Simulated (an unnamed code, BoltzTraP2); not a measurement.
# CrAgS2: band edges, effective masses and transport, part 2 of 4

Aim: where do the bands of CrAgS2 have their extrema, how heavy are electrons and holes, and what Seebeck coefficient follows?

unnamed code; DFT PBEsol, scalar-relativistic, plane waves, PAW.

So far, gap on the ground-state mesh (eV): step 2 (a first look on a coarse mesh) 0.602.

The database entry behind the starting cell differs from later determinations by our own check (c about 0.3 % short), so it need not match the best structure at ambient conditions.

## Step 3: Run at the given cell

The cell keeps its given size, so that the results do not carry the functional's error in volume. The ions relax in it.

Contents of input.yaml:

```yaml
crystal:
  lattice:
    - [1.7487, 1.009612, 6.827]
    - [-1.7487, 1.009612, 6.827]
    - [0.0, -2.019225, 6.827]
  atoms:
    - { symbol: Cr, position: [1.0, 0.0, 0.0], spin: 2.93 }
    - { symbol: Ag, position: [0.844, 0.844, 0.844] }
    - { symbol: S, position: [0.7287, 0.7287, 0.7287] }
    - { symbol: S, position: [0.2659, 0.2659, 0.2659] }
kpoints:
  mp_grid: { grid: [9, 9, 9] }
hamiltonian:
  xc: pbesol
scf:
  occupations: { method: gaussian, width: 0.02 }
output:
  forces: true
  stress: true
  eigenvalues: true
  populations: true
magnetization:
  spin_polarized: true
relax:
  adjacent_minimum: "off"
  f_tol: 0.001
  max_steps: 60
```

Launch:

```console
$ dft run input.yaml --threads 2 --pin off --max-ram 5120MiB --backend cpu --events-out ev --progress --plain --runs-dir out
```

Numbers of over 12 decimals in the logs are rounded to 6 here.

The log of the run:

```text
Warning: output.stress: scf.convergence.dr2_threshold = 1e-9 eV (the default of a walk held to its f_tol) is looser than the 4e-10 eV advised for a printed stress (1e-10 eV for each atom of the cell: 4). What an SCF threshold leaves in a stress goes as its square root, and in the free energy as the threshold itself, and one threshold admits the most on a small cell: [figures from the program's tests cut] Every solve  [...]
[...]
Crystal: 4 atoms, lattice volume = 72.319 Å³
Basis set: ecut = 420 eV, 1415 PW (Γ), FFT grids on a1−a3, a2−a3, a3, exchange–correlation on 48×48×96 points (8 copies of the dense FFT grid, shifted against one another)
Bands: 29, of which v1, the nominal top of the filled ones, is band 23 counted from 1 (22 counted from 0)
Symmetry: 6 space group operations
[...]
k-points: 85 of 729 (time reversal used)
[...]
Starting moments: Σ|m| = 2.93 μB on 1 of 4 sites
[...]
SCF iter   1: F=—  HF=-12644.713729 eV  |F-HF|=—  |Δ(HF+E_count)|=         —  Δρ=3.93e-2 (↑3.93e-2 ↓3.63e-2)  dr2=1.03e1  dr2_m=2.12e-1  M=2.989 μB ∫|m|=3.096 μB  β_m=0.30  ethr=3.10e-3  ⟨swp⟩=5.8  Hψ=19922  notcnv=0
[...]
spin=Collinear: Kerker preconditioning applied to the charge; magnetization (m = ρ↑ − ρ↓) channel mixes plain (no charge-response kernel on spin).
SCF iter   2: F=—  HF=-12643.845670 eV  |F-HF|=—  |Δ(HF+E_count)|=   8.68e-1  Δρ=2.28e-2 (↑2.28e-2 ↓2.09e-2)  dr2=3.95e0  dr2_m=1.24e-1  M=3.000 μB ∫|m|=3.123 μB  β_m=0.45  ethr=3.10e-3  ⟨swp⟩=2.0  Hψ=8220  notcnv=0  defer=258
[...]
SCF iter  13: F=-12643.054180 eV  HF=-12643.054180 eV  |F-HF|=1.09e-11  |Δ(HF+E_count)|=   4.47e-9  Δρ=4.04e-7 (↑3.91e-7 ↓4.04e-7)  dr2=8.28e-10  dr2_m=3.32e-12  M=3.000 μB ∫|m|=3.261 μB  ethr=3.12e-11  ⟨swp⟩=8.7  Hψ=17911  notcnv=0
SCF 1 converged in 13 iterations: F = -12643.054180 eV  dr2 = 8.28e-10
[...]
relax step   1: F+E_penalty+E_count = -12643.05418035 eV  Δ(F+E_penalty+E_count) = +0.000e0 eV  max|allowed force component| = 5.743e-1 eV/Å  Δτ_max = 0.0000 Å  (13 SCF iters, dr2 threshold 1.00e-7 eV, accepted)
[...]
Starting moments: Σ|m| = 2.93 μB on 1 of 4 sites; this step starts from the density that it was given
[...]
iter 1 solved again at ethr=4.12e-6 eV; its pass at ethr=3.10e-3 eV (dr2=1.85e-3 eV) is discarded
[...]
SCF iter   6: F=-12643.071169 eV  HF=-12643.071179 eV  |F-HF|=1.06e-5  |Δ(HF+E_count)|=   1.40e-5  Δρ=6.05e-5 (↑6.05e-5 ↓4.34e-5)  dr2=1.16e-5  dr2_m=6.26e-8  M=3.000 μB ∫|m|=3.250 μB  ethr=1.63e-8  ⟨swp⟩=6.7  Hψ=19540  notcnv=0
SCF 2 converged in 6 iterations: F = -12643.071169 eV  dr2 = 1.16e-5
relax step   2: F+E_penalty+E_count = -12643.07116854 eV  Δ(F+E_penalty+E_count) = -1.699e-2 eV  max|allowed force component| = 1.955e-1 eV/Å  Δτ_max = 0.0239 Å  (6 SCF iters, dr2 threshold 2.06e-5 eV, accepted)
SCF iter   1: F=—  HF=-12643.074011 eV  |F-HF|=—  |Δ(HF+E_count)|=         —  Δρ=1.07e-3 (↑1.07e-3 ↓6.14e-4)  dr2=4.96e-4  dr2_m=3.02e-4  M=3.000 μB ∫|m|=3.246 μB  β_m=0.65  ethr=1.78e-5  ⟨swp⟩=3.2  Hψ=11883  notcnv=0  defer=236
[...]
SCF iter   6: F=-12643.074273 eV  HF=-12643.074274 eV  |F-HF|=1.23e-6  |Δ(HF+E_count)|=   1.32e-6  Δρ=1.94e-5 (↑1.94e-5 ↓1.56e-5)  dr2=1.35e-6  dr2_m=3.74e-9  M=3.000 μB ∫|m|=3.246 μB  ethr=1.23e-9  ⟨swp⟩=6.1  Hψ=17835  notcnv=0
SCF 3 converged in 6 iterations: F = -12643.074273 eV  dr2 = 1.35e-6
relax step   3: F+E_penalty+E_count = -12643.07427300 eV  Δ(F+E_penalty+E_count) = -3.104e-3 eV  max|allowed force component| = 2.172e-2 eV/Å  Δτ_max = 0.0171 Å  (6 SCF iters, dr2 threshold 2.39e-6 eV, accepted)
[...]
relax step   4: F+E_penalty+E_count = -12643.07430471 eV  Δ(F+E_penalty+E_count) = -3.171e-5 eV  max|allowed force component| = 6.960e-3 eV/Å  Δτ_max = 0.0015 Å  (5 SCF iters, dr2 threshold 2.95e-8 eV, accepted)
[...]
relax step   5: F+E_penalty+E_count = -12643.07430740 eV  Δ(F+E_penalty+E_count) = -2.696e-6 eV  max|allowed force component| = 1.866e-3 eV/Å  Δτ_max = 0.0005 Å  (5 SCF iters, dr2 threshold 3.03e-9 eV, accepted)
SCF iter   1: F=—  HF=-12643.074307 eV  |F-HF|=—  |Δ(HF+E_count)|=         —  Δρ=1.38e-5 (↑1.38e-5 ↓7.03e-6)  dr2=1.95e-8  dr2_m=6.32e-8  M=3.000 μB ∫|m|=3.246 μB  β_m=0.65  ethr=4.19e-10  ⟨swp⟩=2.2  Hψ=10660  notcnv=0
[...]
SCF iter   4: F=-12643.074308 eV  HF=-12643.074308 eV  |F-HF|=6.66e-10  |Δ(HF+E_count)|=  8.00e-11  Δρ=4.27e-7 (↑4.27e-7 ↓3.38e-7)  dr2=7.13e-10  dr2_m=5.80e-12  M=3.000 μB ∫|m|=3.246 μB  ethr=1.09e-12  ⟨swp⟩=4.0  Hψ=17034  notcnv=0
SCF 6 converged in 4 iterations: F = -12643.074308 eV  dr2 = 7.13e-10
relax step   6: F+E_penalty+E_count = -12643.07430757 eV  Δ(F+E_penalty+E_count) = -1.682e-7 eV  max|allowed force component| = 2.499e-5 eV/Å  Δτ_max = 0.0001 Å  (4 SCF iters, accepted)
SCF converged after 4 iterations
Magnetization: 3.0000 μB (24.0000 up, 21.0000 down)
Absolute magnetization: 3.2480 μB (∫|ρ↑−ρ↓|, with the PAW one-centre terms)
[...]
Per-site moments (μB) at R_I (Å): [(2.636408, 0.979796), (0.012191, 1.003565), (-0.054378, 0.979796), (-0.015346, 1.000823)]
Free energy (F): -12643.074308 eV
[...]
Internal energy: -12643.074308 eV  (E = F + TS)
E sigma→0 (E₀):  -12643.074308 eV
Fermi energy:    10.468128 eV
[...]
--- Forces (eV/Å), atoms counted from 1 ---
  atom   1  Cr     0.00000000     0.00000000    -0.00001834
  atom   2  Ag     0.00000000    -0.00000000     0.00000051
  atom   3  S      0.00000000    -0.00000000     0.00002447
  atom   4  S     -0.00000000     0.00000000    -0.00000872
  max |Σ_I F_I| component: 2.08e-6 eV/Å
--- Stress (GPa, compression-positive) ---
       -2.631542       0.000000       0.000000
        0.000000      -2.631542       0.000000
        0.000000       0.000000      -4.930126
  P = ⅓ Tr σ = -3.3977 GPa (-33.977 kbar)
--- Band table (eV; the first three rows and the last of 170) ---
  k-point 0 ↑: bands = [... 19 lower, 8.8732, 8.8732, 9.0946, 9.9508, 9.9508, 11.9886, 12.4839, 12.4839, ... 2 higher]
  k-point 1 ↑: bands = [... 19 lower, 8.6592, 8.9141, 9.2703, 9.6760, 10.0841, 11.8393, 12.3563, 12.5998, ... 2 higher]
  k-point 2 ↑: bands = [... 19 lower, 8.3624, 8.8934, 9.4064, 9.7317, 10.1208, 11.1976, 12.1718, 13.3775, ... 2 higher]
  k-point 84 ↓: bands = [... 19 lower, 8.9000, 9.3118, 11.5102, 11.7684, 12.3204, 12.9839, 13.6923, 14.2828, ... 2 higher]
--- Relaxed structure (6 steps of the walk, 6 accepted, 0 SCFs on fresh bases) ---
  F+E_penalty+E_count = -12643.07430757 eV   max|allowed force component| = 2.499e-5 eV/Å
  atoms:
    - { symbol: Cr, position: [0.999169, -0.000830983, -0.000830983] }
    - { symbol: Ag, position: [0.845696, 0.845696, 0.845696] }
    - { symbol: S, position: [0.726909, 0.726909, 0.726909] }
    - { symbol: S, position: [0.266826, 0.266826, 0.266826] }
--- Löwdin populations: 4 sites ---
  site symbol       q [e]    m [muB]
     0     Cr     13.3576     3.0144
     1     Ag     18.4839     0.0357
     2      S      6.3830    -0.0861
     3      S      6.5184    -0.0113
  spilling = 0.005714 (of n_electrons = 45.000000)
```

It took 53 s on 2 threads of Intel Xeon 6975P-C (Granite Rapids), shared host; peak memory 0.61 GiB; 1.7 min of CPU time.

Step by step:

```csv
step,energy less that of the first step (eV),largest force component (eV/Å)
1,0.0000,0.5743
2,-0.0170,0.1955
3,-0.0201,0.0217
4,-0.0201,0.0070
5,-0.0201,0.0019
6,-0.0201,0.0000
```

Forces are held to the 6 operations that the run works with; a distortion that breaks them can't arise in this run.

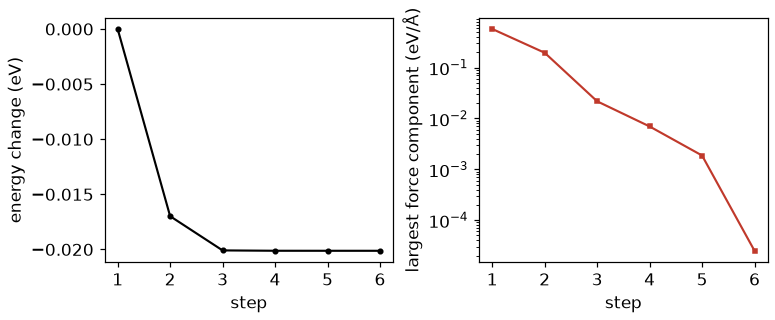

Energy and largest force along the relaxation.

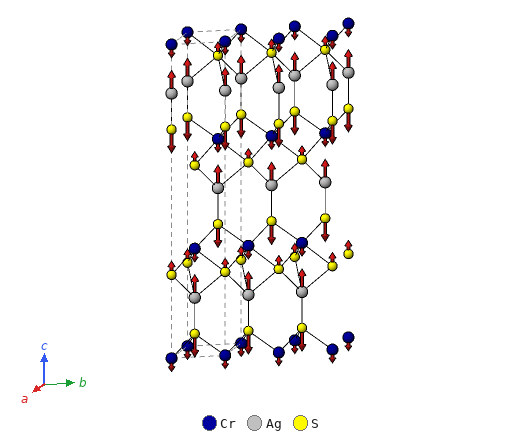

Displacements in the relaxation, exaggerated; the longest in the cell stands for 0.04 Å. Bonds to atoms that aren't drawn are left out. 1×3×1 conventional cells are drawn. Some periodic images of atoms are drawn too.

The atoms that moved most (Å):

```
atom     dx     dy      dz  length
  S3  0.000  0.000  -0.037   0.037
 Ag2  0.000  0.000   0.035   0.035
  S4  0.000  0.000   0.019   0.019
 Cr1  0.000  0.000  -0.017   0.017
```

Final coordinates:

```xyz
4
Lattice="1.7487 1.0096 6.8270 -1.7487 1.0096 6.8270 0.0000 -2.0192 6.8270" Properties=species:S:1:pos:R:3 pbc="T T T"
Cr    1.7487    1.0096    6.8100
Ag    0.0000    0.0000   17.3207
S     0.0000    0.0000   14.8878
S     0.0000    0.0000    5.4649
```

Numbers from this step:

```
free energy                         : -12643.0743 eV
absolute magnetization              : 3.248 μB
site moments                        : 2.636, 0.01219, -0.05438, -0.01535 μB
pressure                            : -3.398 GPa
energy per atom                     : -3160.7686 eV
gap by spin                         : 0.7986, 0.8304 eV
VBM k                               : 0, 0.1111, -0.1111
CBM k                               : 0.1111, -0.4444, -0.4444
gap on the ground-state mesh        : 0.6427 eV
direct gap on the ground-state mesh : 0.8182 eV
```

Site moment by atom:

```csv
atom,site moment (μB)
Cr1,2.64
Ag2,0.01
S3,-0.05
S4,-0.02
```

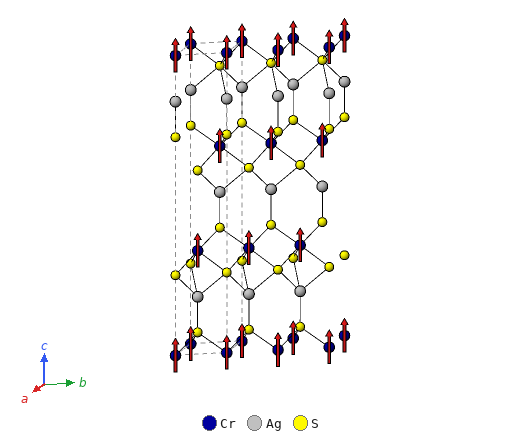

Site moment as arrows, the longest 2.64 μB. Up and down stand for the sign. Arrows give size and sign along the axis of quantisation, drawn up and down the page. Bonds to atoms that aren't drawn are left out. 1×3×1 conventional cells are drawn. Some periodic images of atoms are drawn too.

## Step 4: Bands over the whole zone

A mesh of 18×18×18 points at fixed density shows where the extrema lie and feeds the interpolation.

Contents of input.yaml:

```yaml
crystal:
  lattice:
    - [1.7486999286, 1.0096122079, 6.8270000246]
    - [-1.7486999286, 1.0096122079, 6.8270000246]
    - [0.0, -2.0192249157, 6.8269999507]
  atoms:
    - { symbol: Cr, position: [0.9991690172, -0.0008309828, -0.0008309828], spin: 2.9 }
    - { symbol: Ag, position: [0.8456963876, 0.8456963876, 0.8456963876] }
    - { symbol: S, position: [0.7269089691, 0.7269089691, 0.7269089691] }
    - { symbol: S, position: [0.2668256262, 0.2668256262, 0.2668256262] }
kpoints:
  mp_grid: { grid: [9, 9, 9] }
  band_path:
    path:
      - [[0.0, 0.0, 0.0], [-0.5, -0.5, -0.5], [-0.5, -0.18124669, -0.81875331]]
      - [[-0.18124669, 0.18124669, -0.5], [0.0, 0.0, -0.5], [0.0, 0.0, 0.0], [0.0, 0.34062335, -0.34062335]]
      - [[-0.34062335, 0.0, -0.65937665], [-0.5, 0.0, -0.5], [0.0, 0.0, 0.0]]
    npoints: 8
hamiltonian:
  xc: pbesol
scf:
  occupations: { method: gaussian, width: 0.01 }
  n_extra_bands: 10
output:
  eigenvalues: true
  populations: true
  boltztrap: { nscf_kmesh: [18, 18, 18] }
magnetization:
  spin_polarized: true
checkpoint:
  read: start.run
  write: ck
  compress: false
  write_wavefunctions: false
  write_every: 100000
```

The log of the run:

```text
Warning: checkpoint.read: basis.xc_grid differs: saved 2, current 1 (points along each axis for each point of the dense box; where the key is left out runs that use forces, runs that use the stress, dielectric runs by a finite field, finite-displacement phonons, runs of phonons.displacement_patterns under a GGA or a meta-GGA, phonons by method: dfpt, dielectric runs by the response, runs on support functions, runs on [...]
Warning: checkpoint.read: spin seed differs: saved <digest>, current <digest>; the loaded state replaces the seed-built initial guess (but the starting_ns of a DFT+U solve that opens without the state's occupation matrices), so the run may converge into the producing seed's basin, or, where the symmetry group that follows from this deck's starting moments and starting_ns does not hold the saved magnetisation, lose th [...]
[...]
Crystal: 4 atoms, lattice volume = 72.319 Å³
Basis set: ecut = 420 eV, 1415 PW (Γ), FFT grids on a1−a3, a2−a3, a3
Bands: 33, of which v1, the nominal top of the filled ones, is band 23 counted from 1 (22 counted from 0)
Symmetry: 6 space group operations
[...]
k-points: 85 of 729 (time reversal used)
[...]
SCF iter   1: F=—  HF=-12643.074329 eV  |F-HF|=—  |Δ(HF+E_count)|=         —  Δρ=5.70e-7 (↑5.70e-7 ↓5.18e-7)  dr2=4.70e-10  dr2_m=1.21e-11  M=3.000 μB ∫|m|=3.246 μB  β_m=0.30  ethr=1.30e-7  ⟨swp⟩=3.0  Hψ=38544  notcnv=0
eigensolver tolerance schedule: the retry pair's looser diagonalisation over-reported the residual by 124904.64 of it (diagonalisation noise at an unbounded share of the residual, at the tolerance the schedule requests for it); recorded, not acted on — ethr = c·dr2/N_el stays at c = 1.0e-1
[...]
SCF iter   2: F=-12643.074329 eV  HF=-12643.074329 eV  |F-HF|=2.18e-11  |Δ(HF+E_count)|=   1.26e-8  Δρ=3.83e-7 (↑3.83e-7 ↓3.66e-7)  dr2=1.55e-10  dr2_m=6.96e-12  M=3.000 μB ∫|m|=3.246 μB  ethr=1.04e-12  ⟨swp⟩=5.2  Hψ=18800  notcnv=0
SCF 1 converged in 2 iterations: F = -12643.074329 eV  dr2 = 1.55e-10
[...]
NSCF: frozen V_eff on 59 k-points
[...]
SCF converged after 2 iterations
Magnetization: 3.0000 μB (24.0000 up, 21.0000 down)
Absolute magnetization: 3.2480 μB (∫|ρ↑−ρ↓|, with the PAW one-centre terms)
[...]
Per-site moments (μB) at R_I (Å): [(2.636407, 0.979796), (0.012191, 1.003565), (-0.054378, 0.979796), (-0.015347, 1.000823)]
Free energy (F): -12643.074329 eV
[...]
Internal energy: -12643.074329 eV  (E = F + TS)
E sigma→0 (E₀):  -12643.074329 eV
Fermi energy:    10.468135 eV
[...]
--- Band table (eV; the first three rows and the last of 170) ---
  k-point 0 ↑: bands = [... 19 lower, 8.8732, 8.8732, 9.0946, 9.9508, 9.9508, 11.9886, 12.4839, 12.4839, ... 6 higher]
  k-point 1 ↑: bands = [... 19 lower, 8.6592, 8.9141, 9.2703, 9.6760, 10.0841, 11.8393, 12.3563, 12.5998, ... 6 higher]
  k-point 2 ↑: bands = [... 19 lower, 8.3624, 8.8934, 9.4064, 9.7317, 10.1208, 11.1976, 12.1718, 13.3775, ... 6 higher]
  k-point 84 ↓: bands = [... 19 lower, 8.9000, 9.3118, 11.5102, 11.7684, 12.3204, 12.9839, 13.6923, 14.2828, ... 6 higher]
--- Löwdin populations: 4 sites ---
  site symbol       q [e]    m [muB]
     0     Cr     13.3576     3.0144
     1     Ag     18.4839     0.0357
     2      S      6.3830    -0.0861
     3      S      6.5184    -0.0113
  spilling = 0.005714 (of n_electrons = 45.000000)
```

Run time: 53 s. Hardware: 2 threads; peak memory 1.3 GiB.

Electronic bands along the path, in eV, zero at the Fermi level of the run; # counts the bands kept:

| point | up #11 | up #12 | up #13 | up #14 | down #9 | down #10 | down #11 | down #12 |
| --- | --- | --- | --- | --- | --- | --- | --- | --- |
| Γ | -1.37 | -0.52 | -0.52 | 1.52 | -0.51 | -0.51 | 0.69 | 0.99 |
| T | -0.85 | -0.85 | -0.66 | 2.20 | -0.85 | -0.85 | 1.00 | 1.00 |
| H2 | -1.35 | -0.72 | -0.68 | 0.94 | -2.12 | -1.85 | 1.34 | 1.74 |
| jump to H0 | -1.35 | -0.72 | -0.68 | 0.94 | -2.12 | -1.85 | 1.34 | 1.74 |
| L | -1.53 | -1.05 | -0.84 | 1.24 | -2.13 | -1.81 | 0.58 | 1.88 |
| Γ | -1.37 | -0.52 | -0.52 | 1.52 | -0.51 | -0.51 | 0.69 | 0.99 |
| S0 | -1.36 | -0.72 | -0.66 | 0.90 | -2.10 | -1.88 | 1.34 | 1.80 |
| jump to S2 | -1.36 | -0.72 | -0.66 | 0.90 | -2.10 | -1.88 | 1.34 | 1.80 |
| F | -1.43 | -1.05 | -0.89 | 1.87 | -2.27 | -1.89 | 0.32 | 1.92 |
| Γ | -1.37 | -0.52 | -0.52 | 1.52 | -0.51 | -0.51 | 0.69 | 0.99 |

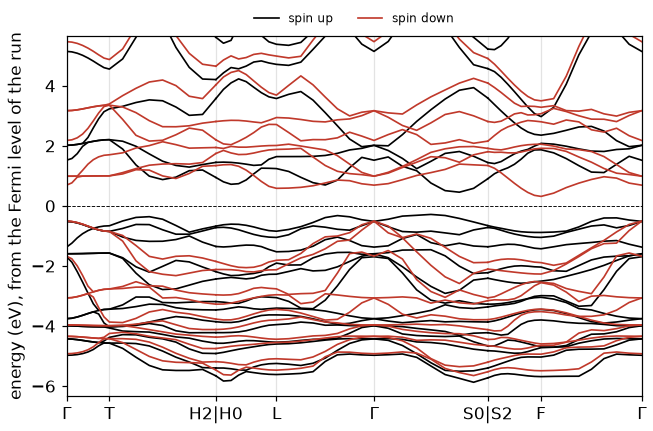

Electronic bands along the path; the two colours are the two spins.

No band crosses the Fermi level on this path.

## Step 5: Locating the extrema

An extremum need not lie on a mesh point. Small steps around each candidate give slope and curvature, and a Newton step moves towards the true extremum.

input.yaml, the sections that differ from step 4:

```yaml
kpoints:
  mp_grid: { grid: [9, 9, 9] }
output:
  eigenvalues: true
  populations: true
  eigenstates:
    kpoints:
      - [0.166666667, -0.388888889, -0.388888889]
      - [0.182878596, -0.405100818, -0.388888889]
      - [0.176026627, -0.379528929, -0.407608814]
      - [0.229958739, -0.325596816, -0.325596817]
      - [0.184748723, -0.393733963, -0.402125875]
      - [0.171511741, -0.406970946, -0.375651903]
      - [0.222884486, -0.3555982, -0.344134636]
      - [0.133375978, -0.445106708, -0.433643142]
      [... 68 more points cut here ...]
# crystal, hamiltonian, scf, magnetization, checkpoint: as in step 4
```

The log of the run:

```text
[...]
Crystal: 4 atoms, lattice volume = 72.319 Å³
Basis set: ecut = 420 eV, 1415 PW (Γ), FFT grids on a1−a3, a2−a3, a3
Bands: 33, of which v1, the nominal top of the filled ones, is band 23 counted from 1 (22 counted from 0)
Symmetry: 6 space group operations
[...]
k-points: 85 of 729 (time reversal used)
[...]
SCF iter   2: F=-12643.074329 eV  HF=-12643.074329 eV  |F-HF|=2.18e-11  |Δ(HF+E_count)|=   1.26e-8  Δρ=3.83e-7 (↑3.83e-7 ↓3.66e-7)  dr2=1.55e-10  dr2_m=6.96e-12  M=3.000 μB ∫|m|=3.246 μB  ethr=1.04e-12  ⟨swp⟩=5.2  Hψ=18800  notcnv=0
SCF 1 converged in 2 iterations: F = -12643.074329 eV  dr2 = 1.55e-10
[...]
SCF converged after 2 iterations
Magnetization: 3.0000 μB (24.0000 up, 21.0000 down)
Absolute magnetization: 3.2480 μB (∫|ρ↑−ρ↓|, with the PAW one-centre terms)
[...]
Per-site moments (μB) at R_I (Å): [(2.636407, 0.979796), (0.012191, 1.003565), (-0.054378, 0.979796), (-0.015347, 1.000823)]
Free energy (F): -12643.074329 eV
[...]
Internal energy: -12643.074329 eV  (E = F + TS)
E sigma→0 (E₀):  -12643.074329 eV
Fermi energy:    10.468135 eV
[...]
--- Band table (eV; the first three rows and the last of 170) ---
  k-point 0 ↑: bands = [... 19 lower, 8.8732, 8.8732, 9.0946, 9.9508, 9.9508, 11.9886, 12.4839, 12.4839, ... 6 higher]
  k-point 1 ↑: bands = [... 19 lower, 8.6592, 8.9141, 9.2703, 9.6760, 10.0841, 11.8393, 12.3563, 12.5998, ... 6 higher]
  k-point 2 ↑: bands = [... 19 lower, 8.3624, 8.8934, 9.4064, 9.7317, 10.1208, 11.1976, 12.1718, 13.3775, ... 6 higher]
  k-point 84 ↓: bands = [... 19 lower, 8.9000, 9.3118, 11.5102, 11.7684, 12.3204, 12.9839, 13.6923, 14.2828, ... 6 higher]
--- Löwdin populations: 4 sites ---
  site symbol       q [e]    m [muB]
     0     Cr     13.3576     3.0144
     1     Ag     18.4839     0.0357
     2      S      6.3830    -0.0861
     3      S      6.5184    -0.0113
  spilling = 0.005714 (of n_electrons = 45.000000)
```

The job ended after 13 s (2 threads; peak memory 0.59 GiB).

The cell carries a net spin moment of 3.00 μB and an absolute one of 3.25 μB.

(Part 2 of 4 ends here.)

[Launcher and loader lines and one remark on files are left out of these logs.]

[Logs are printed without paths, hosts, clocks, repeated set-up lines and the standing remarks that a program may print on its own settings, such as how far it seeks lower states.]

[Hosts, paths, dates, database ids (printed as entryN), source tags and the programs' standing remarks are cut or masked in the printed files.]
